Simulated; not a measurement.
# Capture of an electron: V_H(1) in BeH₂

An H vacancy (V_H(1)) in BeH₂ (Ibam), in a supercell of 108 atoms. It takes up an electron and goes from charge +1 to 0, without light: the energy goes into the lattice (PBEsol curves).

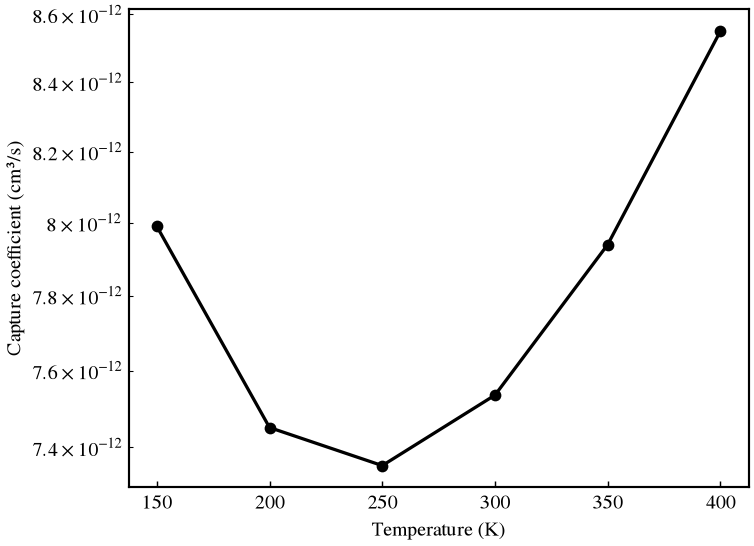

At 300 K the coefficient is 7.5 × 10⁻¹² cm³/s. With 1 × 10¹⁶ such defects per cm³ a free electron would last about 1.3 × 10⁻⁵ s if nothing else caught it; capture with light isn't counted. From 150 to 400 K it changes by a factor of 1.1. The rate allows for one effective coordinate of the defect and for a long-range polar vibration of the host, which can carry much of it. In PBEsol each capture sets 1.68 eV free, which goes into vibrations; as the gap is too small there, the true figure may well be larger. Such rates depend exponentially on the curves, so errors of a power of ten or more are common, and a semilocal functional misplaces the level. The host's structure is taken as given; whether BeH₂ has it at room conditions isn't tested.

Values given without a source come from calculations.

Measured cost of this study's runs, whether or not they are used above, all on 4 threads of Arm Neoverse V1, shared host:

| run | level | formula | atoms | charge | k-mesh | cutoff | runs | wall time |
| --- | --- | --- | --- | --- | --- | --- | --- | --- |
| relaxation of atoms | PBEsol | Be36H71 | 107 | +1 | 1×1×1 | 420 eV | 1 | 37 s |
| relaxation of atoms | PBEsol, spin-polarised | Be36H71 | 107 | 0 | 1×1×1 | 420 eV | 1 | 35 s |
| relaxation of atoms | PBEsol | BeH2 | 108 | 0 | 1×1×1 | 420 eV | 1 | 10 s |
| SCF, from a saved state | PBEsol | Be36H71 | 107 | +1 | 1×1×1 | 420 eV | 9 | 2.6 to 4.8 s each |
| SCF, from a saved state | PBEsol, spin-polarised | Be36H71 | 107 | 0 | 1×1×1 | 420 eV | 9 | 5.2 to 15 s each |
| SCF and fields at the nuclei, from a saved state | PBEsol, spin-polarised | Be36H71 | 107 | 0 | 1×1×1 | 420 eV | 1 | 15 s |
| SCF | PBEsol | BeH2 | 108 | 0 | 1×1×1 | 420 eV | 1 | 5.8 s |
| SCF and bands | PBEsol | BeH2 | 18 | 0 | 8×8×8 | 420 eV | 2 | 7.7 to 18 s each |
| SCF | PBEsol, spin-polarised | Be36H71 | 107 | 0 | 1×1×1 | 820 eV | 1 | 29 s |
| SCF, from a saved state | PBEsol, spin-polarised | Be36H71 | 107 | 0 | 1×1×1 | 820 eV | 4 | 25 to 27 s each |
| SCF and states at listed k-points, from a saved state | PBEsol | BeH2 | 18 | 0 | 8×8×8 | 420 eV | 1 | 2.4 s |
| capture-carriers (post-processing) | PBEsol | Be36H71 | 107 | 0 | – | – | 1 | 0.43 s |

Each time is that of one step. Some steps read the files of earlier runs, which need not all be listed here.
